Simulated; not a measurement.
# Charge state 0 of Cd_i (6-fold void) in CdS (P6_3mc), part 2 of 2

One charge state (0) of a self-interstitial in CdS (P6_3mc), run in a cell of 72 host atoms with 1 Cd put in.

Plane-wave PAW DFT, r2SCAN; relaxation and single points of a defect supercell.

So far: The starting structure; Relaxing the atoms, r2SCAN.

## (3) Levels and charges at this geometry

Level of this step: plane-wave PAW DFT, r2SCAN; single point of a neutral defect supercell on the structure relaxed with r2SCAN; PAW set soft_1.

The relaxed structure is kept and the sampling changed to a 2×2×2 shifted mesh. This run also reports how far each state near the gap is spread.

The sampling is now a 2×2×2 shifted mesh.

Contents of q0.point/input.yaml:

```yaml
crystal:
  checkpoint: "../q0.relax.run"
  host: checkpoint
basis:
  ecutwfc: 500
  xc_grid: 2
hamiltonian:
  xc: r2scan
  pseudopotentials: { kind: paw, paw: { folder: soft_1 } }
kpoints:
  mp_grid: { grid: [2, 2, 2], shift: [0.5, 0.5, 0.5] }
scf:
  occupations: { method: fermi_dirac, width: 0.01 }
  max_iter: 80
output:
  forces: true
  eigenvalues: true
  charged_corrections:
    epsilon: [6.29, 6.29, 6.38]
    static_epsilon: [9.82, 9.82, 10.49]
    defect_position: [0.666667, 0.666667, 0.09425]
  eigenstates: { localisation: true }
  populations: true
  band_densities: [{ bands: [v1, v1] }, { bands: [c1, c1] }]
  write_density: true
  write_potential: true
  volumetric_format: npy
checkpoint:
  read: "../q0.relax.run"
  write: "../q0.point.run"
  compress: false
  write_wavefunctions: false
  write_every: 100000
```

Run with:

```sh
> dft run input.yaml --threads 6 --pin off --max-ram 37683MiB --backend cuda --events-out ev --progress --plain --runs-dir out
```

Numbers of over 12 decimals in the logs are rounded to 6 here.

What it wrote:

```text
[...]
crystal.checkpoint: the structure is that of <dir>, a `relax` run, at its step 6: its result, under r2scan at a charge of 0 e; 73 atoms read, 0 with a starting moment; crystal.structure_sha256 for this input is
[...]
GPU FFT provider: cuFFT
GPU libraries: cuBLAS 13.8.2, cuFFT 12.4.0, cuSOLVER 12.3.4
Crystal: 73 atoms, lattice volume = 1829.072 Å³
Basis set: ecut = 500 eV, 46549 PW (Γ), exchange–correlation on 192×192×200 points (8 copies of the dense FFT grid, shifted against one another)
Bands: 574, of which v1, the nominal top of the filled ones, is band 478 counted from 1 (477 counted from 0)
Symmetry: 1 space group operations
[...]
k-points: 4 of 8 (time reversal used)
[...]
GPU buffer pool allocated for 921600 grid points (all kernels)
[...]
SCF iter   7: F=-338590.184124 eV  HF=-338590.184124 eV  |F-HF|=4.71e-9  |Δ(HF+E_count)|=   2.35e-8  Δρ=9.24e-7  dr2=2.20e-8  dr2_τ=1.03e-9  ethr=1.05e-11  ⟨swp⟩=18.0  Hψ=30375  notcnv=0
SCF 1 converged in 7 iterations: F = -338590.184124 eV  dr2 = 2.20e-8
[...]
SCF converged after 7 iterations
Free energy (F): -338590.184124 eV
[...]
Internal energy: -338590.184124 eV  (E = F + TS)
E sigma→0 (E₀):  -338590.184124 eV
Fermi energy:    8.575283 eV
[...]
--- Forces (eV/Å), atoms counted from 1 ---
  atom   1  Cd    -0.02285589     0.01118078     0.02052986
  atom   2  Cd     0.01878266    -0.01274988     0.01950315
  [... 30 atoms left out ...]
  atom  33  Cd    -0.02856104    -0.00861113     0.02870306
  atom  34  Cd    -0.02418487    -0.03685254     0.00561489
  [... 1 atom left out ...]
  atom  36  S      0.10321644     0.02894990    -0.09197307
  [... 4 atoms left out ...]
  atom  41  Cd    -0.02275707     0.01129653     0.02525823
  [... 16 atoms left out ...]
  atom  58  Cd     0.04949045    -0.03006192     0.00948817
  [... 1 atom left out ...]
  atom  60  S     -0.04187689     0.03559063    -0.05833607
  [... 4 atoms left out ...]
  atom  65  Cd    -0.00920598     0.03086303     0.03449147
  atom  66  Cd     0.02108832     0.03571303     0.01119345
  [... 1 atom left out ...]
  atom  68  S      0.03884664    -0.10633808    -0.09126017
  [... 4 atoms left out ...]
  atom  73  Cd    -0.01112371     0.00059042     0.04974841
  max |Σ_I F_I| component: 4.39e-3 eV/Å
--- Band table (eV) ---
[...]
[... further k-points left out ...]
--- Löwdin populations: 73 sites ---
  site symbol       q [e]
     0     Cd     18.7004
     1     Cd     18.6977
  [... 30 atoms left out ...]
    32     Cd     18.7219
    33     Cd     18.7514
  [... 1 atom left out ...]
    35      S      7.1281
  [... 4 atoms left out ...]
    40     Cd     18.7217
  [... 16 atoms left out ...]
    57     Cd     18.7499
  [... 1 atom left out ...]
    59      S      7.1270
  [... 4 atoms left out ...]
    64     Cd     18.7225
    65     Cd     18.7511
  [... 1 atom left out ...]
    67      S      7.1282
  [... 4 atoms left out ...]
    72     Cd     19.4774
  spilling = 0.007148 (of n_electrons = 956.000000)
--- Band densities, each state counted as filled ---
  window                                       electrons  max residual (eV)  cut levels
  bands: [v1, v1]                               2.000000             2.6e-9           0
  bands: [c1, c1]                               2.000000             1.9e-4           0
```

Elapsed: 22 s, on 1 × NVIDIA H100 80GB HBM3 with 6 threads of AMD EPYC 7R13 (Zen 3), shared host; peak memory 4.4 GiB.

Under r2SCAN at a 2×2×2 shifted mesh the largest force component on this structure is 0.11 eV/Å, so it isn't at rest in these settings.

From eigenstates.tsv, first k-point; energies on the run's zero. The participation number counts the atoms that a state is spread over, of 73; bands count from 0.

| spin | band | energy (eV) | occupation | participation | largest share on | share |
| --- | --- | --- | --- | --- | --- | --- |
| both | 472 | 6.101 | 2.00 | 46.5 | S23 | 0.04 |
| both | 473 | 6.123 | 2.00 | 46.0 | S48 | 0.04 |
| both | 474 | 6.134 | 2.00 | 49.1 | S64 | 0.04 |
| both | 475 | 6.277 | 2.00 | 51.0 | S7 | 0.03 |
| both | 476 | 6.317 | 2.00 | 50.1 | S48 | 0.03 |
| both | 477 | 8.193 | 2.00 | 8.7 | Cd73 | 0.30 |
| both | 478 | 9.297 | 0.00 | 69.7 | Cd73 | 0.03 |
| both | 479 | 9.743 | 0.00 | 57.4 | Cd57 | 0.04 |
| both | 480 | 9.824 | 0.00 | 51.2 | Cd33 | 0.05 |
| both | 481 | 10.034 | 0.00 | 39.8 | Cd65 | 0.06 |
| both | 482 | 10.119 | 0.00 | 40.5 | Cd34 | 0.08 |

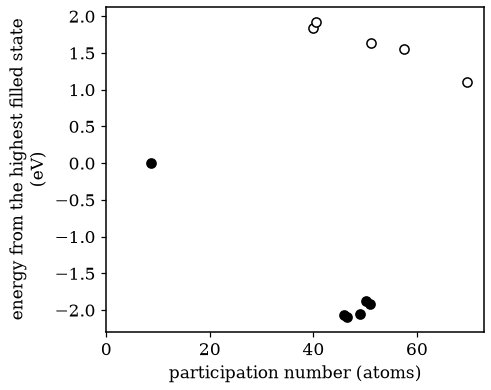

States next to the filling edge at the first k-point: energy against spread. Filled marks are occupied, open marks empty.

Under r2SCAN at the first k-point of a 2×2×2 shifted mesh, the highest filled state is spread over 9 of 73 atoms, and the lowest empty one, 1.10 eV above it, is spread over 70 of 73 atoms.

Löwdin populations of the atoms near the centre, and their excess over far atoms of the same element, which can also hold differences between inequivalent host sites (the log counts sites from 0):

| atom | distance from the centre (Å) | electrons | excess |
| --- | --- | --- | --- |
| Cd73 | 0.11 | 19.477 | 0.777 |
| Cd34 | 2.78 | 18.751 | 0.051 |
| Cd58 | 2.80 | 18.750 | 0.050 |
| Cd66 | 2.80 | 18.751 | 0.051 |
| S60 | 2.87 | 7.127 | 0.011 |
| S36 | 2.87 | 7.128 | 0.012 |
| S68 | 2.88 | 7.128 | 0.012 |
| Cd33 | 3.25 | 18.722 | 0.022 |

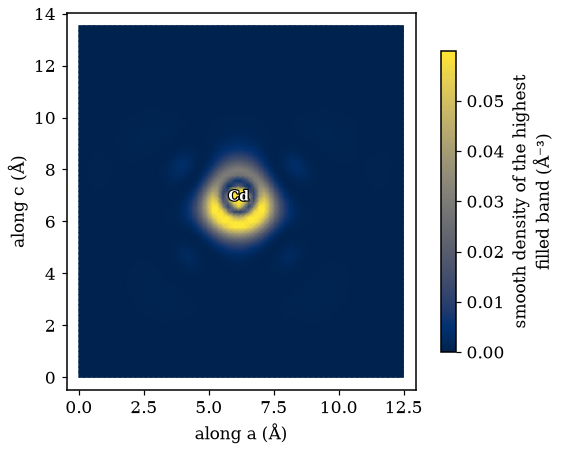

Smooth density of the highest filled band in the ac plane at fractional y = 0.667, through the centre, with atoms of Cd within 0.45 Å of it.

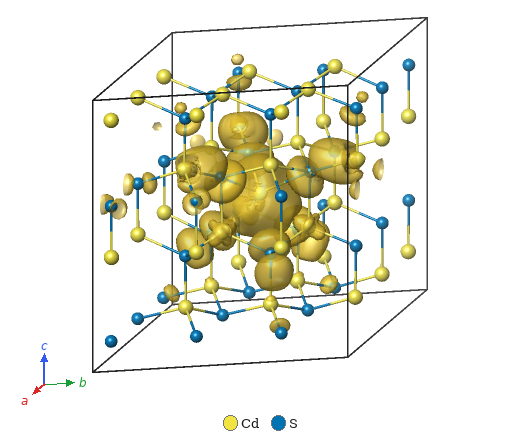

Surface of smooth density of the highest filled band = 0.0044 Å⁻³, which holds about 70 % of the integral of its size. Bonds to atoms that aren't drawn are left out.

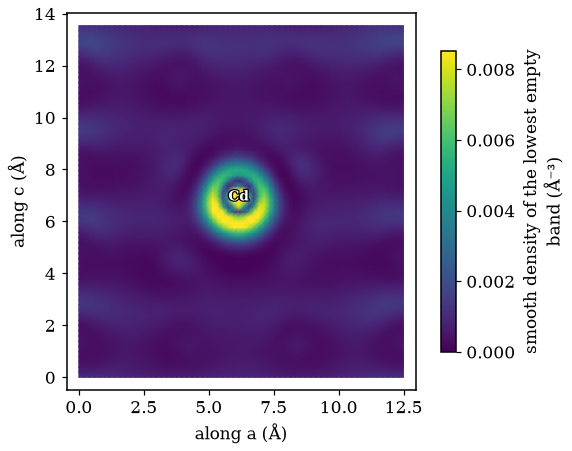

Smooth density of the lowest empty band in the ac plane at fractional y = 0.667, through the centre, with atoms of Cd within 0.45 Å of it.

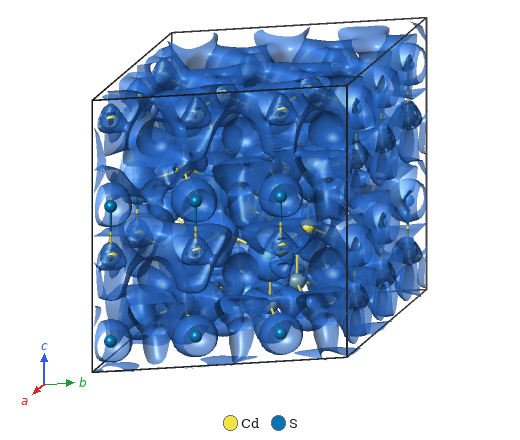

Surface of smooth density of the lowest empty band = 9.2e-4 Å⁻³, which holds about 70 % of the integral of its size. Bonds to atoms that aren't drawn are left out.

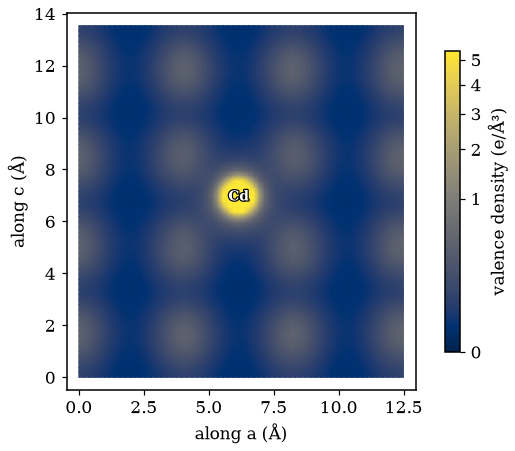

Valence density in the ac plane at fractional y = 0.667, through the centre, with atoms of Cd within 0.45 Å of it. It is the smooth field of the valence electrons, not physical close to the nuclei. The colour scale is stretched toward low values.

From the caveats of place-levels on the r2SCAN run of this state at a 2×2×2 shifted mesh, each cut to its opening words:

- charge 0: its displacements don't fall off away from the defect: farther atoms stand 0.043 Å off the host's places

## (4) Summary of results

| Item | Value |
| --- | --- |
| charge | 0 |
| total moment | none, the run has no spin polarisation |
| energy gained in the first finished relaxation of this state as set up | 1.40 eV, from the start as set up |
| largest displacement from the places given at the start | 0.16 Å |
| neighbours of Cd73 | S 2.81, S 2.82, S 2.83, Cd 2.85, Cd 2.85, Cd 2.85 Å |
| highest filled state at the first k-point | spread over 9 of 73 atoms |
| lowest empty state at the first k-point | 1.10 eV above it, spread over 70 of 73 atoms |

**Reading.** At charge 0 the cell relaxes by 1.40 eV from its start (a figure that depends in part on that start) in its first finished relaxation; after the last one (r2SCAN) atoms stand up to 0.16 Å from the places given at the start; at the first k-point the highest filled state is spread over 9 of 73 atoms and the lowest empty one lies 1.10 eV above it. place-levels (r2SCAN) holds charge 0 at 0 μB, and puts (+1/0) at 1.70 eV (no change of the lowest state) and (0/−1) at 1.65 eV (with band filling) (no change of the lowest state) above the valence top, with a gap of 1.63 eV. The energy fell by 1.402 eV from the randomly displaced start; against the sites as typed, S68 ends farthest off, by 0.16 Å, once the mean shift is taken out. What this leaves open: r2SCAN makes the gap too small and tends to spread out bound carriers; spin–orbit coupling, which can matter with heavy atoms, is left out; force components of up to 0.11 eV/Å remain in a run at the final settings.

[Logs are printed without paths, hosts, clocks, repeated set-up lines and the standing remarks that a program may print on its own settings, such as how far it seeks lower states.]

[Hosts, paths, dates, database ids (printed as entryN), source tags and the programs' standing remarks are cut or masked in the printed files.]

[A defect's name tells the site on which it was built; relaxed atoms can leave that site.]

[For some hosts the program warned that the k-mesh of the response run may be too coarse for force constants and the static dielectric constant; such warnings are not shown here.]
